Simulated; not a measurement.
# Which axis? Three views of Cs₃O

Cs₃O in the hexagonal space group P6₃/mcm, a = 8.753 Å and c = 7.315 Å. Cell and atoms were relaxed with PBEsol.

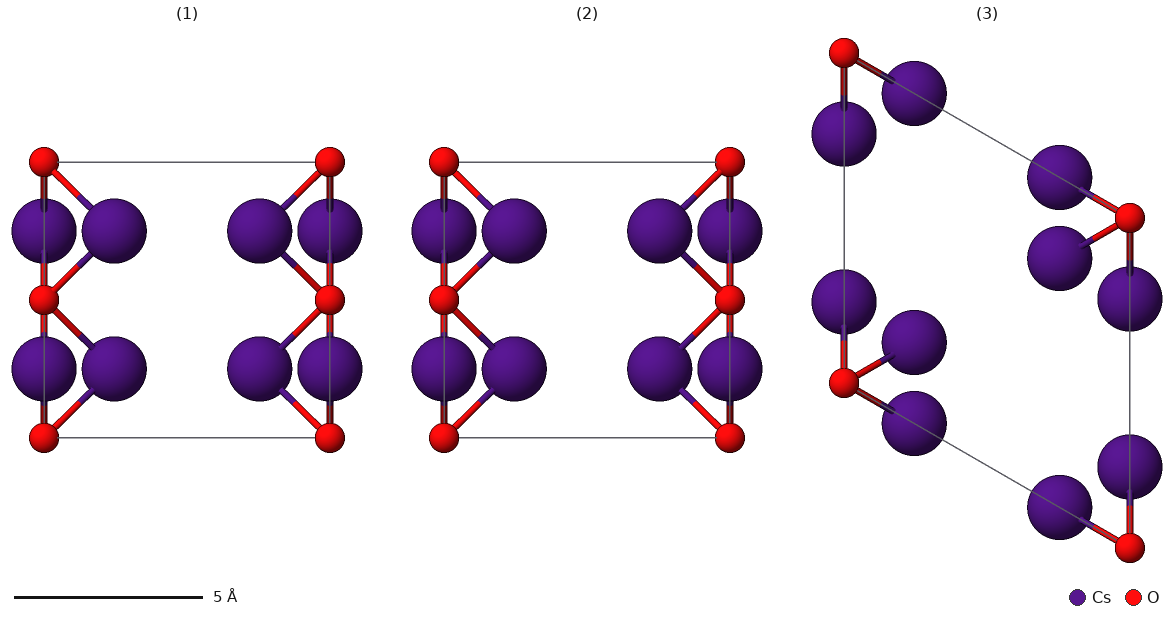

## Read from the plot

1. Which panel looks down c?

## Answers

1. Panel (3). Down c the outline of a hexagonal cell is a rhombus with angles of 60° and 120°, 8.75 Å on a side. The other two show rectangles of 7.58 by 7.32 Å, since a and b make an angle of 120° and so one of them is seen foreshortened.

Atoms that lie behind one another merge in such a view: the 22 balls drawn show at 14 places down a, 14 places down b and 14 places down c.

The structure is taken as given: this run doesn't tell whether it is the form that the compound takes at room conditions.

Cost of the run (cell relaxation, PBEsol, Cs3O, 8 atoms, k-mesh 5×5×5, cutoff 420 eV): 17 s of wall time on 8 threads of Arm Neoverse V2, shared host.
